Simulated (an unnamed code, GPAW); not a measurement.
# Optical response of a layer of CaH2O2 (model structure)

Aim: how much light one layer of CaH2O2 (model structure) absorbs, and at which energies. The structure is a model built here, which may or may not match a known phase. The cell is first relaxed with the unnamed code.

Method: DFT, RPBE, plane-wave PAW (GPAW data sets), scalar-relativistic, RPA, optical limit, in GPAW 26.7.0.

## (1) The starting structure

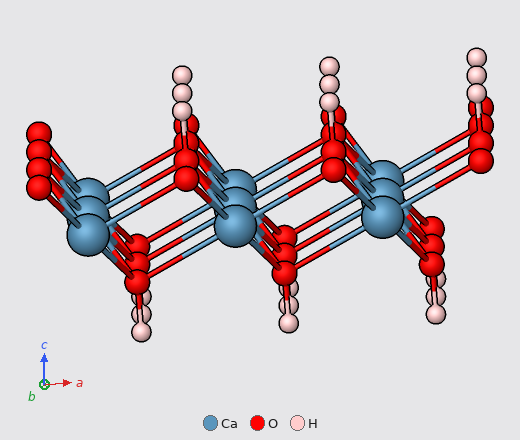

The starting structure, seen nearly edge on (calcium blue, oxygen red, hydrogen pink). 3×3×1 cells are drawn. Some periodic images of atoms are drawn too.

The cell holds 5 atoms: 1 Ca, 2 O and 2 H. Its edges and angles: a = 3.444 Å, b = 3.444 Å, c = 32.502 Å, α = 90.0°, β = 90.0°, γ = 60.0°. All Mg replaced by Ca in a single layer of MgH2O2. Vacuum lies along c. The height across the vacuum is the one that the program set for its solve, not the one typed.

## (2) Relaxation

Spectra hang on bond lengths, so the cell is first brought to its minimum.

This step: DFT, RPBE, plane-wave PAW, default files, scalar-relativistic, relaxation (unnamed code).

The input, input.yaml:

```yaml
crystal:
  lattice:
    - [3.44400597, 0.0, 0.0]
    - [1.72200299, 2.98259666, 0.0]
    - [0.0, 0.0, 19.9770838]
  atoms:
    - { symbol: Ca, position: [0.3333, 0.3333, 0.5] }
    - { symbol: O, position: [0.0, 0.0, 0.55723779] }
    - { symbol: O, position: [0.6666, 0.6666, 0.44276221] }
    - { symbol: H, position: [0.9717, 0.9717, 0.60890099] }
    - { symbol: H, position: [0.6949, 0.6949, 0.39109901] }
  periodic: [true, true, false]
kpoints:
  mp_grid: { grid: [8, 8, 1] }
scf:
  occupations: { method: fermi_dirac, width: 0.05 }
hamiltonian:
  xc: rpbe
output:
  forces: true
  stress: true
  write_density: true
  write_potential: true
  elf: true
  volumetric_format: npy
relax:
  f_tol: 0.02
  max_steps: 50
  cell: {}
```

Run with:

```
$ dft run input.yaml --threads 1 --pin off --max-ram 4096MiB --backend cpu --events-out ev --progress --plain --runs-dir out
```

Numbers of over 12 decimals in the logs are rounded to 6 here.

Log:

```text
Warning: crystal.periodic: the lattice vector that does not repeat stood 0.000° off the slab's normal, 19.977 Å along it as the deck builds it. The run solves the slab on a vector along the normal, 32.502 Å long, with every atom where it was (on the deck's vector they left 15.63 Å outside them, and the widest stretch free of ions among them is 1.14 Å). A fractional position that the run reports is one of the run's ce [...]
crystal.periodic: the lattice vector that does not repeat stood 0.000° off the slab's normal, 19.977 Å along it as the deck builds it. The run solves the slab on a vector along the normal, 32.502 Å long, with every atom where it was (on the deck's vector they left 15.63 Å outside them, and the widest stretch free of ions among them is 1.14 Å). A fractional position that the run reports is one of the run's cell, which [...]
Engine: dft, aarch64-unknown-linux-gnu
Pseudopotentials: kind: paw
Pseudopotential: Ca, paw, valence charge 10, recommended cutoff 420 eV (normal), Ca.paw
Pseudopotential: O, paw, valence charge 6, recommended cutoff 420 eV (normal), O.paw
Pseudopotential: H, paw, valence charge 1, recommended cutoff 420 eV (normal), H.paw
Functional definition: RPBE
  parameter kappa = 0.804
  parameter beta = 0.066725
  exchange = rpbe_x(kappa = kappa, mu = beta*pi^2/3)
  correlation = pbe_c(beta = beta)
Crystal: 5 atoms, lattice volume = 333.864 Å³
Basis set: ecut = 420 eV, 6505 PW (Γ), exchange–correlation on 48×48×450 points (8 copies of the dense FFT grid, shifted against one another)
Bands: 17, of which v1, the nominal top of the filled ones, is band 12 counted from 1 (11 counted from 0)
Symmetry: 4 space group operations
Space group: C2/m (ITA 12), of the structure as read, at distance tolerance 6.9e-5 Å
k-points: 21 of 64
Non-local potential: Ca, projectors of the file, l = 0: 3, l = 1: 2, l = 2: 2
Non-local potential: O, projectors of the file, l = 0: 2, l = 1: 2, l = 2: 1
Non-local potential: H, projectors of the file, l = 0: 2, l = 1: 1
PAW form: soft (Blöchl's): semilocal exchange-correlation on the pseudo side does not see the compensation charge
PAW frozen core: Ca, regenerated for the run's functional, and the local potential with it (the file was generated under x = pbe(κ = 0.804, μ = 0.219515), c = pbe(β = 0.066725))
PAW frozen core: O, regenerated for the run's functional, and the local potential with it (the file was generated under x = pbe(κ = 0.804, μ = 0.219515), c = pbe(β = 0.066725))
PAW one-centre angular grid: Ca, 110 points (default); XC on 64 Gauss nodes
PAW one-centre angular grid: O, 110 points (default); XC on 64 Gauss nodes
PAW one-centre angular grid: H, 110 points (default); XC on 64 Gauss nodes
Initial density: superposition of atomic densities (neutral atoms: chi_scale 0, normalization atom), corrected by the library's trained network
Initial wavefunctions: pseudopotential atomic-orbital guess
Functional: x = rpbe, c = pbe(β = 0.066725)
SCF iter   1: F=—  HF=-2995.458829 eV  |F-HF|=—  |Δ(HF+E_count)|=         —  Δρ=2.20e-3  dr2=1.59e-2  ethr=1.77e-3  ⟨swp⟩=12.2  Hψ=3001  notcnv=0
preconditioner: auto → Resta (q_TF=auto, 1.759 Å⁻¹)  ε∞=1.4  [insulator: Δε(μ)=3.352 eV  Ē_g=15.406 eV  σ=0.050 eV  W_gap=1.00  n_scr=18 (ndim 8)  ℏωp=9.5 eV  f_vac=0.806  D(μ)=0.00/eV (n_scr^D=0)  ε∞_Penn≈1.4  vacuum switching on, ρ_ref=1.7e-2 e/Å³]
SCF iter   2: F=—  HF=-2995.457007 eV  |F-HF|=—  |Δ(HF+E_count)|=   1.82e-3  Δρ=1.12e-3  dr2=2.33e-3  ethr=6.62e-5  ⟨swp⟩=2.4  Hψ=746  notcnv=0  defer=21
SCF iter   3: F=—  HF=-2995.456555 eV  |F-HF|=—  |Δ(HF+E_count)|=   4.53e-4  Δρ=4.57e-4  dr2=7.86e-4  ethr=9.70e-6  ⟨swp⟩=3.2  Hψ=700  notcnv=0  defer=21
SCF iter   4: F=—  HF=-2995.456603 eV  |F-HF|=—  |Δ(HF+E_count)|=   4.84e-5  Δρ=1.71e-4  dr2=7.56e-5  ethr=3.27e-6  ⟨swp⟩=2.2  Hψ=539  notcnv=0  defer=21
SCF iter   5: F=—  HF=-2995.456546 eV  |F-HF|=—  |Δ(HF+E_count)|=   5.66e-5  Δρ=3.73e-5  dr2=2.93e-6  ethr=3.15e-7  ⟨swp⟩=2.2  Hψ=562  notcnv=0  defer=21
SCF iter   6: F=—  HF=-2995.456550 eV  |F-HF|=—  |Δ(HF+E_count)|=   3.65e-6  Δρ=9.03e-6  dr2=1.76e-7  ethr=1.22e-8  ⟨swp⟩=2.8  Hψ=690  notcnv=0  defer=21
SCF iter   7: F=-2995.456550 eV  HF=-2995.456550 eV  |F-HF|=4.13e-9  |Δ(HF+E_count)|=   9.69e-8  Δρ=1.83e-6  dr2=1.15e-8  ethr=4.17e-10  ⟨swp⟩=11.0  Hψ=2510  notcnv=0
SCF 1 converged in 7 iterations: F = -2995.456550 eV  dr2 = 1.15e-8
  greatest PAW one-centre occupation: 0.995 electrons in one spin orbital (limit 2), on the Ca atom at site 0 (counted from 0), in its partial waves of l = 0
relax step   1: F+E_penalty+E_count = -2995.45655024 eV  Δ(F+E_penalty+E_count) = +0.000e0 eV  max|allowed force component| = 3.681e0 eV/Å  Δτ_max = 0.0000 Å  P = +6.449 N/m  Ω = 333.864 Å³  fix = [c, alpha, beta]  reactions: c +0.000 N/m; alpha +0.000, beta +0.000 N/m/rad  (7 SCF iters, dr2 threshold 1.00e-7 eV, accepted)
Crystal: 5 atoms, lattice volume = 359.243 Å³
Basis set: ecut = 420 eV, 6931 PW (Γ), exchange–correlation on 48×48×450 points (8 copies of the dense FFT grid, shifted against one another)
Initial density: handed on by an earlier stage of this run
Initial wavefunctions: those handed on with the density
iter 1 solved again at ethr=6.29e-4 eV; its pass at ethr=3.10e-3 eV (dr2=1.51e-1 eV) is discarded
SCF iter   1: F=—  HF=-2995.954170 eV  |F-HF|=—  |Δ(HF+E_count)|=         —  Δρ=6.14e-3  dr2=1.50e-1  ethr=6.29e-4  ⟨swp⟩=1.1  Hψ=2556  notcnv=0
preconditioner: auto → none  [insulator: Δε(μ)=3.273 eV  Ē_g=15.135 eV  σ=0.050 eV  W_gap=1.00  n_scr=16 (ndim 8)  ℏωp=9.2 eV  f_vac=0.816  D(μ)=0.00/eV (n_scr^D=0)  ε∞_Penn≈1.4]
SCF iter   2: F=—  HF=-2995.907172 eV  |F-HF|=—  |Δ(HF+E_count)|=   4.70e-2  Δρ=2.63e-3  dr2=1.07e-2  ethr=6.26e-4  ⟨swp⟩=4.0  Hψ=956  notcnv=0  defer=9
SCF iter   3: F=—  HF=-2995.906860 eV  |F-HF|=—  |Δ(HF+E_count)|=   3.12e-4  Δρ=1.27e-3  dr2=2.02e-3  ethr=4.45e-5  ⟨swp⟩=2.7  Hψ=604  notcnv=0  defer=10
SCF iter   4: F=—  HF=-2995.908008 eV  |F-HF|=—  |Δ(HF+E_count)|=   1.15e-3  Δρ=7.33e-4  dr2=1.26e-3  ethr=8.42e-6  ⟨swp⟩=2.1  Hψ=620  notcnv=0  defer=11
SCF iter   5: F=—  HF=-2995.907824 eV  |F-HF|=—  |Δ(HF+E_count)|=   1.85e-4  Δρ=9.15e-5  dr2=1.68e-5  ethr=5.26e-6  ⟨swp⟩=2.4  Hψ=538  notcnv=0  defer=11
SCF iter   6: F=—  HF=-2995.907772 eV  |F-HF|=—  |Δ(HF+E_count)|=   5.17e-5  Δρ=4.92e-5  dr2=8.37e-6  ethr=6.99e-8  ⟨swp⟩=2.6  Hψ=646  notcnv=0  defer=11
SCF iter   7: F=—  HF=-2995.907770 eV  |F-HF|=—  |Δ(HF+E_count)|=   2.05e-6  Δρ=1.28e-5  dr2=6.57e-7  ethr=3.49e-8  ⟨swp⟩=2.6  Hψ=596  notcnv=0  defer=11
[...]
relax step   5: F+E_penalty+E_count = -2995.95656065 eV  Δ(F+E_penalty+E_count) = -2.268e-3 eV  max|allowed force component| = 8.677e-3 eV/Å  Δτ_max = 0.0186 Å  P = +0.007 N/m  Ω = 374.525 Å³  energy of the carried Pulay correction = -2.079e-2 eV  fix = [c, alpha, beta]  reactions: c +0.000 N/m; alpha -0.000, beta -0.000 N/m/rad  (6 SCF iters, dr2 threshold 4.54e-7 eV, accepted)
[...]
relax step   6: F+E_penalty+E_count = -2996.00171613 eV  Δ(F+E_penalty+E_count) = -4.516e-2 eV  max|allowed force component| = 1.719e-3 eV/Å  Δτ_max = 0.0000 Å  P = +0.701 N/m  Ω = 374.525 Å³  fix = [c, alpha, beta]  reactions: c +0.000 N/m; alpha +0.000, beta +0.000 N/m/rad  stress off target by 7.27e-1 N/m on what of the cell is left free  SCF on the basis re-selected at this cell (its energy is not comparable with the rows above)  (8 SCF iters)
[...]
relax step   7: F+E_penalty+E_count = -2996.00348197 eV  Δ(F+E_penalty+E_count) = -1.766e-3 eV  max|allowed force component| = 5.678e-2 eV/Å  Δτ_max = 0.0132 Å  P = +0.239 N/m  Ω = 379.729 Å³  energy of the carried Pulay correction = -2.803e-3 eV  fix = [c, alpha, beta]  reactions: c +0.000 N/m; alpha +0.000, beta +0.000 N/m/rad  (6 SCF iters, dr2 threshold 5.00e-7 eV, accepted)
[...]
relax step   8: F+E_penalty+E_count = -2996.00223266 eV  Δ(F+E_penalty+E_count) = +1.249e-3 eV  max|allowed force component| = 1.022e-1 eV/Å  Δτ_max = 0.0188 Å  P = -0.001 N/m  Ω = 383.212 Å³  energy of the carried Pulay correction = -4.848e-3 eV  fix = [c, alpha, beta]  reactions: c +0.000 N/m; alpha -0.000, beta -0.000 N/m/rad  (6 SCF iters, dr2 threshold 2.02e-7 eV, accepted)
[...]
relax step   9: F+E_penalty+E_count = -2996.00263506 eV  Δ(F+E_penalty+E_count) = -4.024e-4 eV  max|allowed force component| = 1.309e-3 eV/Å  Δτ_max = 0.0057 Å  P = -0.000 N/m  Ω = 383.090 Å³  energy of the carried Pulay correction = -4.773e-3 eV  fix = [c, alpha, beta]  reactions: c +0.000 N/m; alpha -0.000, beta -0.000 N/m/rad  (5 SCF iters, dr2 threshold 5.00e-7 eV, accepted)
iter 1 solved again at ethr=1.14e-6 eV; its pass at ethr=3.10e-3 eV (dr2=2.73e-4 eV) is discarded
SCF iter   1: F=—  HF=-2996.005348 eV  |F-HF|=—  |Δ(HF+E_count)|=         —  Δρ=1.13e-4  dr2=4.25e-6  ethr=1.14e-6  ⟨swp⟩=4.5  Hψ=3976  notcnv=0
preconditioner: auto → none  [insulator: Δε(μ)=3.649 eV  Ē_g=15.448 eV  σ=0.050 eV  W_gap=1.00  n_scr=16 (ndim 8)  ℏωp=8.9 eV  f_vac=0.813  D(μ)=0.00/eV (n_scr^D=0)  ε∞_Penn≈1.3]
SCF iter   2: F=—  HF=-2996.006960 eV  |F-HF|=—  |Δ(HF+E_count)|=   1.61e-3  Δρ=5.49e-5  dr2=1.02e-6  ethr=1.77e-8  ⟨swp⟩=3.3  Hψ=792  notcnv=0
SCF iter   3: F=—  HF=-2996.007683 eV  |F-HF|=—  |Δ(HF+E_count)|=   7.23e-4  Δρ=1.78e-5  dr2=2.85e-7  ethr=4.25e-9  ⟨swp⟩=2.2  Hψ=611  notcnv=0
SCF iter   4: F=—  HF=-2996.007801 eV  |F-HF|=—  |Δ(HF+E_count)|=   1.18e-4  Δρ=4.51e-6  dr2=6.54e-8  ethr=1.19e-9  ⟨swp⟩=2.1  Hψ=588  notcnv=0
SCF iter   5: F=—  HF=-2996.007804 eV  |F-HF|=—  |Δ(HF+E_count)|=   3.04e-6  Δρ=1.23e-6  dr2=2.29e-9  ethr=2.73e-10  ⟨swp⟩=2.0  Hψ=491  notcnv=0
SCF iter   6: F=—  HF=-2996.007805 eV  |F-HF|=—  |Δ(HF+E_count)|=   1.40e-6  Δρ=2.99e-7  dr2=1.41e-10  ethr=9.53e-12  ⟨swp⟩=3.0  Hψ=643  notcnv=0
SCF iter   7: F=-2996.007806 eV  HF=-2996.007806 eV  |F-HF|=1.82e-11  |Δ(HF+E_count)|=   9.34e-8  Δρ=3.46e-8  dr2=3.08e-12  ethr=1.00e-12  ⟨swp⟩=13.5  Hψ=2424  notcnv=0
SCF 10 converged in 7 iterations: F = -2996.007806 eV  dr2 = 3.08e-12
relax step  10: F+E_penalty+E_count = -2996.00780556 eV  Δ(F+E_penalty+E_count) = -5.171e-3 eV  max|allowed force component| = 1.495e-3 eV/Å  Δτ_max = 0.0000 Å  P = +0.027 N/m  Ω = 383.090 Å³  fix = [c, alpha, beta]  reactions: c +0.000 N/m; alpha +0.000, beta +0.000 N/m/rad  stress off target by 3.79e-2 N/m on what of the cell is left free  SCF on the basis re-selected at this cell (its energy is not comparable with the rows above)  (7 SCF iters)
basis re-selected at this cell: Δ(F+E_penalty+E_count) = -5.171e-3 eV, ΔP = +0.028 N/m vs the last step (what re-selecting the basis moved, of the pressure what is left beyond the Pulay correction that the steps carried, after the strain that the cell walked since its last selection, with what the two solves' SCF thresholds leave and, on support functions, any second-order correction that the steps lacked; it is no m [...]
WARN: The output density's exchange-correlation potential varies sharply where the density is thin. Do not read a vacuum level from v_tot or v_xc, or from such a field of the output density. On a cell that repeats whose density bears no net charge and no dipole along the vacuum's axis use v_es (v_loc + v_h of the components); under efield.dipole_correction with no amplitude use v_es + v_field, which holds any externa [...]
SCF converged after 7 iterations
Free energy (F): -2996.007806 eV
Harris-Foulkes:  -2996.007806 eV  (|F-HF|=1.82e-11)
Internal energy: -2996.007806 eV  (E = F + TS)
E sigma→0 (E₀):  -2996.007806 eV
Fermi energy:    -3.027632 eV
--- Per-component energies (eV) ---
  E_band       = -393.702427
  E_kinetic    = 658.654765
  E_local      = -32010.040723  (includes V_loc(G=0)·N_el)
  E_nonlocal   = 160.121585
  E_hartree    = 15659.138010
  E_xc         = -305.573047
  E_vxc        = -384.563877  (∫ρ·V_xc dr)
  E_paw        = -1182.506248  (= ΣΔE_a)
  E_vpaw       = -136.152656  (= ΣTr[D̂ρ^β])
  E_aug_tail   = 0.002333  (compensation charges beyond the density's cutoff)
  E_ewald      = 14024.288563
  E_core_change = -0.093044  (= ΣΔE_core)
  E_smearing   = -0.000000  (= −TS)
  E_closure    = 0.000000  (closes the sum)
  Σ components = -2996.007806   (vs F -2996.007806, Δ=0.00e0)
--- Forces (eV/Å), atoms counted from 1 ---
  atom   1  Ca     0.00000000    -0.00000000     0.00000000
  atom   2  O     -0.00132107    -0.00076272     0.00130943
  atom   3  O      0.00132107     0.00076272    -0.00130943
  atom   4  H     -0.00016768    -0.00009681    -0.00149494
  atom   5  H      0.00016768     0.00009681     0.00149494
  max |Σ_I F_I| component: 2.17e-19 eV/Å
--- 2D stress c σ (N/m, compression-positive) ---
        0.021677      -0.009352      -0.000000
       -0.009352       0.032475      -0.000000
       -0.000000      -0.000000       0.000000
  P = ½ c Tr σ = 0.0271 N/m
--- Band table (eV; the first three rows and the last of 21) ---
  k-point 0: bands = [... 8 lower, -5.7632, -5.7611, -4.8925, -4.8905, -1.2361 (-1.2361°), -0.9065 (-0.9065°), 0.2205, 0.2684, ... 1 higher]
  k-point 1: bands = [... 8 lower, -5.7270, -5.7187, -5.1316, -4.9484, -0.9536 (-0.9536°), -0.7106 (-0.7106°), 0.4569, 0.4947, ... 1 higher]
  k-point 2: bands = [... 8 lower, -5.6883, -5.6391, -5.5981, -5.0827, -0.2223 (-0.2223°), -0.1083 (-0.1083°), 1.1535, 1.1761, ... 1 higher]
  k-point 20: bands = [... 8 lower, -6.2515, -5.6221, -5.4893, -5.2864, 1.7386 (1.7386°), 1.9758 (1.9758°), 1.9880 (1.9880°), 2.4393, ... 1 higher]
  ° read free of the cell's end (the report's vacuum.weakly_bound_levels)
--- Relaxed structure (8 steps of the walk, 8 accepted, 2 SCFs on fresh bases) ---
  F+E_penalty+E_count = -2996.00780556 eV   max|allowed force component| = 1.495e-3 eV/Å   (the final SCF, on the basis selected at the relaxed cell)
  cell:  # Å, volume = 383.0905 Å³
    - [3.689931, 0.00130305, 0]
    - [1.846094, 3.194922, 0]
    - [0, 0, 32.502097]
  atoms:
    - { symbol: Ca, position: [0.3333, 0.333300, 0.307320] }
    - { symbol: O, position: [0.000115041, 0.000115041, 0.342460] }
    - { symbol: O, position: [0.666485, 0.666485, 0.272180] }
    - { symbol: H, position: [1.000077, 1.000077, 0.372216] }
    - { symbol: H, position: [0.666523, 0.666523, 0.242423] }
```

Wall time 2.4 min (1 thread of Arm Neoverse N1, shared host); peak memory 0.54 GiB.

With the open boundary the program solves in a cell lengthened to 32.5 Å along the normal; volumes below are of that cell.

Step by step:

```csv
step,energy less that of the first step (eV),largest force component (eV/Å),volume (Å³)
1,0.0000,3.6812,333.86
2,-0.4512,1.1141,359.24
3,-0.4815,0.5666,377.04
4,-0.4977,0.0852,375.27
5,-0.5000,0.0087,374.52
6*,-0.5452,0.0017,374.52
7,-0.5469,0.0568,379.73
8,-0.5457,0.1022,383.21
9,-0.5461,0.0013,383.09
10*,-0.5513,0.0015,383.09
```

Relaxation steps marked * repeat the geometry before them on a plane-wave basis chosen anew for their cell, so energy and pressure can jump there.

The run keeps the 4 symmetry operations that it works with, so distortions that break them were not tested.

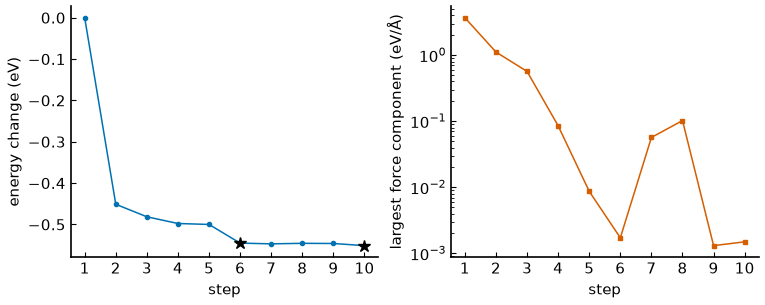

Energy and largest force along the relaxation. Stars mark steps on a basis chosen anew.

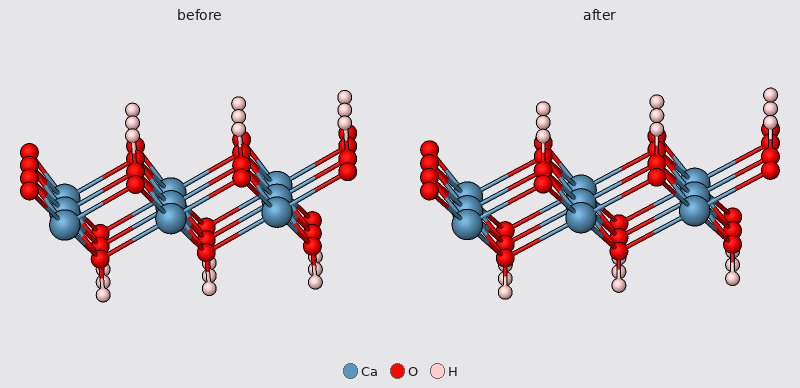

The structure before and after the relaxation, drawn at the same scale.

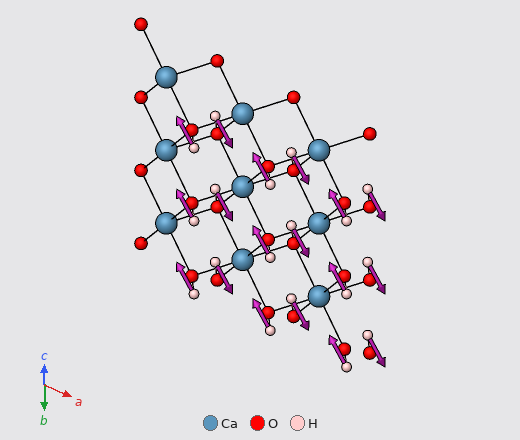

Displacements in the relaxation, exaggerated, measured against the changing cell; the longest in the cell stands for 0.19 Å. 3×3×1 cells are drawn. Some periodic images of atoms are drawn too.

```csv
cell as run,before,after,change
a (Å),3.444,3.690,+7.1 %
b (Å),3.444,3.690,+7.1 %
γ (°),60.00,59.96,-0.1 %
```

The atoms that moved most (Å, along periodic axes as changes of fractional coordinates times the final cell, across vacuum about the mean position):

```csv
atom,dx,dy,dz,length
H4,0.157,0.091,-0.066,0.193
H5,-0.157,-0.091,0.066,0.193
```

The relaxed structure:

```cif
data_structure
_symmetry_space_group_name_H-M 'P 1'
_symmetry_Int_Tables_number 1
_cell_length_a 3.6899
_cell_length_b 3.6899
_cell_length_c 32.5021
_cell_angle_alpha 90.000
_cell_angle_beta 90.000
_cell_angle_gamma 59.960
_cell_volume 383.09
loop_
_atom_site_label
_atom_site_type_symbol
_atom_site_fract_x
_atom_site_fract_y
_atom_site_fract_z
_atom_site_occupancy
Ca1 Ca 0.33330 0.33330 0.30732 1
O2 O 0.00012 0.00012 0.34246 1
O3 O 0.66648 0.66648 0.27218 1
H4 H 0.00008 0.00008 0.37222 1
H5 H 0.66652 0.66652 0.24242 1
```

The relaxation ends with a largest force component of 0.0015 eV/Å.

(Part 1 of 2 ends here.)

[Machine, clock and banner lines and Python warnings are left out of the logs.]

[Logs are printed without paths, hosts, clocks, repeated set-up lines and the standing remarks that a program may print on its own settings, such as how far it seeks lower states.]

[Hosts, paths, dates, database ids (printed as entryN), source tags and the programs' standing remarks are cut or masked in the printed files.]
